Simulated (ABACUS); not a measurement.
**Band-structure run, with input and output: Ti**

System: Ti (1 atom in the cell).
Method: Kohn-Sham DFT of a periodic cell, rPW86PBE, SSSP 1.3 efficiency PBE, no spin polarisation (ABACUS 3.10.1).

The structure derives from an entry of the Crystallography Open Database. It belongs to a series of runs on one base structure; here: bands on the converged density.

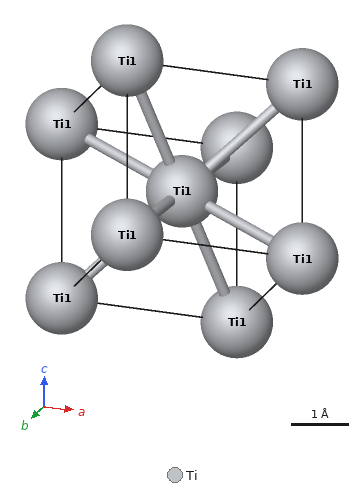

The input geometry (ball-and-stick view of the cell 2 times as large as that of the calculation, set on its symmetry axes, seen at an oblique angle; atoms are numbered from 1 in the order of the input). Near neighbours in the crystal (not all of them lie inside the picture): Ti has 8 Ti at 2.84 Å.

## Key numbers

```tsv
quantity	value
outcome	converged
space group (tolerance 0.01 Å)	Im-3m (229)
electrons treated	12
Fermi energy of the self-consistent step	12.940 eV
hardware	4 threads of Intel Xeon (Sapphire Rapids), 16 GiB of memory available, shared host
wall time	1.3 s (CPU time 5.1 s)
peak memory	0.44 GiB
```

## Input file
```
INPUT_PARAMETERS
suffix              Ti
calculation         nscf
basis_type          pw
pseudo_dir          ./
symmetry            -1
dft_functional      GGA_X_RPW86+GGA_C_PBE
ecutwfc             55.0
pseudo_rcut         10
nspin               1
nbands              16
ks_solver           dav
smearing_method     fd
smearing_sigma      0.00367493
scf_thr             1e-08
scf_nmax            100
mixing_type         broyden
mixing_beta         0.7
ecutrho             440.0
init_chg            file
pw_diag_thr         1e-07
out_band            1
kpar                4
```

## File STRU
```
ATOMIC_SPECIES
Ti 47.8670 ti_pbe_v1.4.uspp.F.UPF

LATTICE_CONSTANT
5.3711598245

LATTICE_VECTORS
-0.5773502692 0.5773502692 0.5773502692
0.5773502692 -0.5773502692 0.5773502692
0.5773502692 0.5773502692 -0.5773502692

ATOMIC_POSITIONS
Cartesian

Ti
0.0
1
0.0000000000 0.0000000000 0.0000000000 1 1 1
```

## File KPT
```
K_POINTS
8
Line
0.00000000 0.00000000 0.00000000 10 // G
0.50000000 -0.50000000 0.50000000 10 // H
0.00000000 0.00000000 0.50000000 10 // N
0.00000000 0.00000000 0.00000000 10 // G
0.25000000 0.25000000 0.25000000 10 // P
0.50000000 -0.50000000 0.50000000 1 // H
0.25000000 0.25000000 0.25000000 10 // P
0.00000000 0.00000000 0.50000000 1 // N
```

Command:
```bash
OMP_NUM_THREADS=1 mpirun -np 4 abacus > log
```

## What the program printed
```
ABACUS v3.10.1

               Atomic-orbital Based Ab-initio Computation at UStc

 ------------------------------------------------------------------------------------

 READING GENERAL INFORMATION
                           global_out_dir = OUT.Ti/
                           global_in_card = INPUT
                               pseudo_dir = ./
                              orbital_dir =
                                    DSIZE = 4
                                    GSIZE = 1

 READING UNITCELL INFORMATION
                                    ntype = 1
                  lattice constant (Bohr) = 5.37116
              lattice constant (Angstrom) = 2.84229

 READING ATOM TYPE 1
                               atom label = Ti
                      L=0, number of zeta = 1
                      L=1, number of zeta = 1
                      L=2, number of zeta = 1
             number of atom for this type = 1

                        TOTAL ATOM NUMBER = 1
CARTESIAN COORDINATES ( UNIT =       5.371159824500 Bohr ).
    atom                   x                   y                   z     mag                  vx                  vy                  vz
tauc_Ti1            0.0000000000        0.0000000000        0.0000000000  0.0000        0.0000000000        0.0000000000        0.0000000000

                          Volume (Bohr^3) = 119.284
                             Volume (A^3) = 17.676

 Lattice vectors: (Cartesian coordinate: in unit of a_0)
             -0.57735            +0.57735            +0.57735
             +0.57735            -0.57735            +0.57735
             +0.57735            +0.57735            -0.57735
 Reciprocal vectors: (Cartesian coordinate: in unit of 2 pi/a_0)
                   +0           +0.866025           +0.866025
            +0.866025                  +0           +0.866025
            +0.866025           +0.866025                  +0
 The esolver type has been set to : ksdft_pw

                PAO radial cut off (Bohr) = 10

 Read in pseudopotential file is ti_pbe_v1.4.uspp.F.UPF
                     pseudopotential type = US
          exchange-correlation functional = PBE
                 nonlocal core correction = 1
                        valence electrons = 12
                                     lmax = 2
                           number of zeta = 4
                     number of projectors = 6
                           L of projector = 0
                           L of projector = 0
                           L of projector = 1
                           L of projector = 1
                           L of projector = 2
                           L of projector = 2
 XC functional updated to : GGA_X_RPW86+GGA_C_PBE
          exchange-correlation functional = GGA_X_RPW86+GGA_C_PBE
     initial pseudo atomic orbital number = 10

 SETUP THE ELECTRONS NUMBER
            electron number of element Ti = 12
      total electron number of element Ti = 12
            AUTOSET number of electrons:  = 12
                           occupied bands = 6
                                   NBANDS = 16
                                   NLOCAL = 9

%%%%%%%%%%%%%%%%%%%%%%%%%%%%%%%%%%%%%%%%%%%%%%%%%%%%%%%%%%%%%%%%%%%%%%%%%%%%%%%%%%%%%%%%%%%%%%%%%%%%%%%%%%
 Warning: the number of valence electrons in pseudopotential > 4 for Ti: [Ar] 3d2 4s2
 Pseudopotentials with additional electrons can yield (more) accurate outcomes, but may be less efficient.
 If you're confident that your chosen pseudopotential is appropriate, you can safely ignore this warning.
%%%%%%%%%%%%%%%%%%%%%%%%%%%%%%%%%%%%%%%%%%%%%%%%%%%%%%%%%%%%%%%%%%%%%%%%%%%%%%%%%%%%%%%%%%%%%%%%%%%%%%%%%%

 SETUP THE PLANE WAVE BASIS
 energy cutoff for charge/potential (unit:Ry) = 220
            fft grid for charge/potential = [ 25, 25, 25 ]
                        fft grid division = [ 1, 1, 1 ]
        big fft grid for charge/potential = [ 36, 36, 36 ]
                                     nbxx = 46656
                                     nrxx = 15625

 SETUP PLANE WAVES FOR CHARGE/POTENTIAL
                    number of plane waves = 6603
                         number of sticks = 475

 PARALLEL PW FOR CHARGE/POTENTIAL
     PROC   COLUMNS(POT)             PW
        1            475           6603
 --------------- sum -------------------
        1            475           6603
                            number of |g| = 101
                                  max |g| = 160.5
                                  min |g| = 0

 energy cutoff for dense charge/potential (unit:Ry) = 440
      fft grid for dense charge/potential = [ 36, 36, 36 ]
                                     nrxx = 46656

 SETUP PLANE WAVES FOR dense CHARGE/POTENTIAL
                    number of plane waves = 18605
                         number of sticks = 945

 PARALLEL PW FOR dense CHARGE/POTENTIAL
     PROC   COLUMNS(POT)             PW
        1            945          18605
 --------------- sum -------------------
        1            945          18605
                            number of |g| = 199
                                  max |g| = 321
                                  min |g| = 0

----------- Double Check Mixing Parameters Begin ------------
mixing_type: broyden
mixing_beta: 0.7
mixing_gg0: 1
mixing_gg0_min: 0.1
mixing_ndim: 8
----------- Double Check Mixing Parameters End ------------

 SETUP K-POINTS
                                    nspin = 1
                                   nkstot = 62
K-POINTS DIRECT COORDINATES
 KPOINTS    DIRECT_X    DIRECT_Y    DIRECT_Z  WEIGHT
       1  0.00000000  0.00000000  0.00000000  1.0000
       2  0.05000000 -0.05000000  0.05000000  1.0000
       3  0.10000000 -0.10000000  0.10000000  1.0000
       4  0.15000000 -0.15000000  0.15000000  1.0000
       5  0.20000000 -0.20000000  0.20000000  1.0000
       6  0.25000000 -0.25000000  0.25000000  1.0000
       7  0.30000000 -0.30000000  0.30000000  1.0000
       8  0.35000000 -0.35000000  0.35000000  1.0000
       9  0.40000000 -0.40000000  0.40000000  1.0000
      10  0.45000000 -0.45000000  0.45000000  1.0000
      11  0.50000000 -0.50000000  0.50000000  1.0000
      12  0.45000000 -0.45000000  0.50000000  1.0000
      13  0.40000000 -0.40000000  0.50000000  1.0000
      14  0.35000000 -0.35000000  0.50000000  1.0000
      15  0.30000000 -0.30000000  0.50000000  1.0000
      16  0.25000000 -0.25000000  0.50000000  1.0000
      17  0.20000000 -0.20000000  0.50000000  1.0000
      18  0.15000000 -0.15000000  0.50000000  1.0000
      19  0.10000000 -0.10000000  0.50000000  1.0000
      20  0.05000000 -0.05000000  0.50000000  1.0000
      21  0.00000000  0.00000000  0.50000000  1.0000
      22  0.00000000  0.00000000  0.45000000  1.0000
      23  0.00000000  0.00000000  0.40000000  1.0000
      24  0.00000000  0.00000000  0.35000000  1.0000
      25  0.00000000  0.00000000  0.30000000  1.0000
      26  0.00000000  0.00000000  0.25000000  1.0000
      27  0.00000000  0.00000000  0.20000000  1.0000
      28  0.00000000  0.00000000  0.15000000  1.0000
      29  0.00000000  0.00000000  0.10000000  1.0000
      30  0.00000000  0.00000000  0.05000000  1.0000
[... 32 further k points ...]

           k-point number in this process = 16
       minimum distributed K point number = 15

[... K-POINTS CARTESIAN COORDINATES: 16 rows ...]

[... K-POINTS DIRECT COORDINATES: 16 rows ...]

 SETUP PLANE WAVES FOR WAVE FUNCTIONS
     energy cutoff for wavefunc (unit:Ry) = 55
              fft grid for wave functions = [ 25, 25, 25 ]
                    number of plane waves = 1205
                         number of sticks = 155

 PARALLEL PW FOR WAVE FUNCTIONS
     PROC   COLUMNS(POT)             PW
        1            155           1205
 --------------- sum -------------------
        1            155           1205

 SETUP NONLOCAL PSEUDOPOTENTIALS IN PLANE WAVE BASIS
 Ti non-local projectors:
 projector 1 L=0
 projector 2 L=0
 projector 3 L=1
 projector 4 L=1
 projector 5 L=2
 projector 6 L=2
      TOTAL NUMBER OF NONLOCAL PROJECTORS = 18

 Init Non-Local PseudoPotential table :
 Init Non-Local-Pseudopotential done.

                                     npwx = 856

 Make real space PAO into reciprocal space.
       max mesh points in Pseudopotential = 673
     dq(describe PAO in reciprocal space) = 0.01
                                    max q = 894

 number of pseudo atomic orbitals for Ti is 4
WARNING: norm of atomic wavefunction # 3 of atomic type Ti is 0.999989, renormalized

 -------------------------------------------
 NONSELF-CONSISTENT
 -------------------------------------------
                                 init_chg = file
 try to read charge from file
 Read in the charge density: OUT.Ti//Ti-CHARGE-DENSITY.restart

 PW ALGORITHM --------------- ION=   1  ELEC=   1--------------------------------
 k(1/62) Iter steps (avg)=12 threshold=1e-07
 k(2/62) Iter steps (avg)=11 threshold=1e-07
 k(3/62) Iter steps (avg)=10 threshold=1e-07
 k(4/62) Iter steps (avg)=9 threshold=1e-07
 k(5/62) Iter steps (avg)=11 threshold=1e-07
 k(6/62) Iter steps (avg)=13 threshold=1e-07
 k(7/62) Iter steps (avg)=11 threshold=1e-07
 k(8/62) Iter steps (avg)=11 threshold=1e-07
 k(9/62) Iter steps (avg)=10 threshold=1e-07
 k(10/62) Iter steps (avg)=10 threshold=1e-07
 k(11/62) Iter steps (avg)=10 threshold=1e-07
 k(12/62) Iter steps (avg)=10 threshold=1e-07
 k(13/62) Iter steps (avg)=9 threshold=1e-07
 k(14/62) Iter steps (avg)=9 threshold=1e-07
 k(15/62) Iter steps (avg)=10 threshold=1e-07
 k(16/62) Iter steps (avg)=9 threshold=1e-07
[... levels at 16 k points of this process ...]

 Density error is 0.00000000000
                          Error Threshold = 1.00000000000e-07
----------------------------------------------------------
     Energy           Rydberg                 eV
----------------------------------------------------------
 E_KohnSham     -119.4792395070      -1625.5984500021
 E_KS(sigma->0) -119.4790263838      -1625.5955503122
 E_Harris       -119.4792395070      -1625.5984500021
 E_band         -11.8286160699       -160.9365780046
 E_one_elec     -41.3859144197       -563.0842530477
 E_Hartree      24.6283374654        335.0857217956
 E_xc           -18.2254670959       -247.9702012164
 E_Ewald        -84.4957692104       -1149.6239181538
 E_entropy(-TS) -0.0004262464        -0.0057993800
 E_descf        0.0000000000         0.0000000000
 E_exx          0.0000000000         0.0000000000
 E_Fermi        0.9536681752         12.9753211841
----------------------------------------------------------

 charge density convergence is achieved
 final etot is -1625.5984500 eV
 EFERMI = 12.975321184 eV

 STATE ENERGY(eV) AND OCCUPATIONS    NSPIN == 1
 1/16 kpoint (Cartesian) = 0.0000 0.0000 0.0000 (791 pws)
       1       -43.7011      0.0322581
       2       -19.5635      0.0322581
       3       -19.5635      0.0322581
       4       -19.5635      0.0322581
       5        7.05699      0.0322581
       6        13.8818    4.31578e-10
       7        13.8818    4.31578e-10
       8        13.8818    4.31575e-10
       9        15.5917    6.07280e-25
      10        15.5917    6.07276e-25
      11        30.2539        0.00000
      12        30.2539        0.00000
      13        30.2539        0.00000
      14        36.0078        0.00000
      15        36.0078        0.00000
      16        39.4270        0.00000

 2/16 kpoint (Cartesian) = 0.0000 0.086603 0.0000 (819 pws)
       1       -43.6952      0.0322581
       2       -19.5857      0.0322581
       3       -19.5735      0.0322581
       4       -19.5735      0.0322581
       5        7.22515      0.0322581
       6        13.8661    5.91108e-10
       7        13.8661    5.91106e-10
       8        13.9433    1.26210e-10
       9        15.4479    1.07638e-23
      10        15.6447    2.10130e-25
      11        29.8649        0.00000
      12        30.3947        0.00000
      13        30.3947        0.00000
      14        34.8604        0.00000
      15        36.8360        0.00000
      16        37.7167        0.00000

 3/16 kpoint (Cartesian) = 0.0000 0.17321 0.0000 (823 pws)
       1       -43.6783      0.0322581
       2       -19.6466      0.0322581
       3       -19.6027      0.0322581
       4       -19.6027      0.0322581
       5        7.71292      0.0322581
       6        13.8383    1.03071e-09
       7        13.8383    1.03070e-09
       8        14.1237    3.42221e-12
       9        15.0400    3.75769e-20
      10        15.7885    1.18507e-26
      11        29.1237        0.00000
      12        30.6339        0.00000
      13        30.6339        0.00000
      14        32.8224        0.00000
      15        36.3426        0.00000
      16        36.3426        0.00000

 4/16 kpoint (Cartesian) = 0.0000 0.25981 0.0000 (835 pws)
       1       -43.6526      0.0322581
       2       -19.7312      0.0322581
       3       -19.6488      0.0322581
       4       -19.6488      0.0322581
       5        8.46834      0.0322581
       6        13.8463    8.78060e-10
       7        13.8463    8.78060e-10
       8        14.4107    1.10021e-14
       9        14.4319    7.19147e-15
      10        15.9811    2.51401e-28
      11        28.4662        0.00000
      12        30.3778        0.00000
      13        30.3778        0.00000
      14        30.8465        0.00000
      15        35.9120        0.00000
      16        35.9120        0.00000

 5/16 kpoint (Cartesian) = 0.0000 0.34641 0.0000 (835 pws)
       1       -43.6214      0.0322581
       2       -19.8208      0.0322581
       3       -19.7079      0.0322581
       4       -19.7079      0.0322581
       5        9.39453      0.0322581
       6        13.7107    1.32072e-08
       7        13.9452    1.21473e-10
       8        13.9452    1.21473e-10
       9        14.7834    6.37015e-18
      10        16.1799    4.72011e-30
      11        28.0035        0.00000
      12        29.2588        0.00000
      13        29.2588        0.00000
      14        29.2696        0.00000
      15        36.7344        0.00000
      16        36.7344        0.00000

 6/16 kpoint (Cartesian) = 0.0000 0.43301 0.0000 (827 pws)
       1       -43.5884      0.0322581
       2       -19.8986      0.0322581
       3       -19.7748      0.0322581
       4       -19.7748      0.0322581
       5        10.3233      0.0322581
       6        12.9651      0.0177709
       7        14.1795    1.12012e-12
       8        14.1795    1.12009e-12
       9        15.2120    1.20492e-21
      10        16.4159    4.20707e-32
      11        27.6745        0.00000
      12        27.6745        0.00000
      13        27.7200        0.00000
      14        28.2620        0.00000
      15        38.3482        0.00000
      16        38.3482        0.00000

[... levels at 10 further k points ...]

 --------------------------------------------
 !FINAL_ETOT_IS -1625.598450002145 eV
 --------------------------------------------

 Output bands in file: OUT.Ti/BANDS_1.dat
```

## Standard output
```
ABACUS v3.10.1

               Atomic-orbital Based Ab-initio Computation at UStc

 dft_functional readin is: GGA_X_RPW86+GGA_C_PBE
 dft_functional in pseudopot file is: PBE
 Please make sure this is what you need

%%%%%%%%%%%%%%%%%%%%%%%%%%%%%%%%%%%%%%%%%%%%%%%%%%%%%%%%%%%%%%%%%%%%%%%%%%%%%%%%%%%%%%%%%%%%%%%%%%%%%%%%%
 Warning: the number of valence electrons in pseudopotential > 4 for Ti: [Ar] 3d2 4s2
 Pseudopotentials with additional electrons can yield (more) accurate outcomes, but may be less efficient.
 If you're confident that your chosen pseudopotential is appropriate, you can safely ignore this warning.
%%%%%%%%%%%%%%%%%%%%%%%%%%%%%%%%%%%%%%%%%%%%%%%%%%%%%%%%%%%%%%%%%%%%%%%%%%%%%%%%%%%%%%%%%%%%%%%%%%%%%%%%%

 UNIFORM GRID DIM        : 25 * 25 * 25
 UNIFORM GRID DIM(BIG)   : 36 * 36 * 36
 UNIFORM GRID DIM(DENSE) : 36 * 36 * 36
func,idGGA_X_RPW86 144
func,idGGA_C_PBE 130
 ---------------------------------------------------------
 ---------------------------------------------------------
 SPIN    KPOINTS         PROCESSORS  THREADS
 1       62              4           4
 ---------------------------------------------------------
 Use plane wave basis
 ---------------------------------------------------------
 ELEMENT NATOM       XC
 Ti      1
 ---------------------------------------------------------
 Initial plane wave basis and FFT box
 ---------------------------------------------------------
 -------------------------------------------
 NONSELF-CONSISTENT :
 -------------------------------------------
 START CHARGE      : file
 ITER       ETOT/eV          EDIFF/eV         DRHO     TIME/s
 DA1     -1.62559845e+03   0.00000000e+00   0.0000e+00   0.50
```
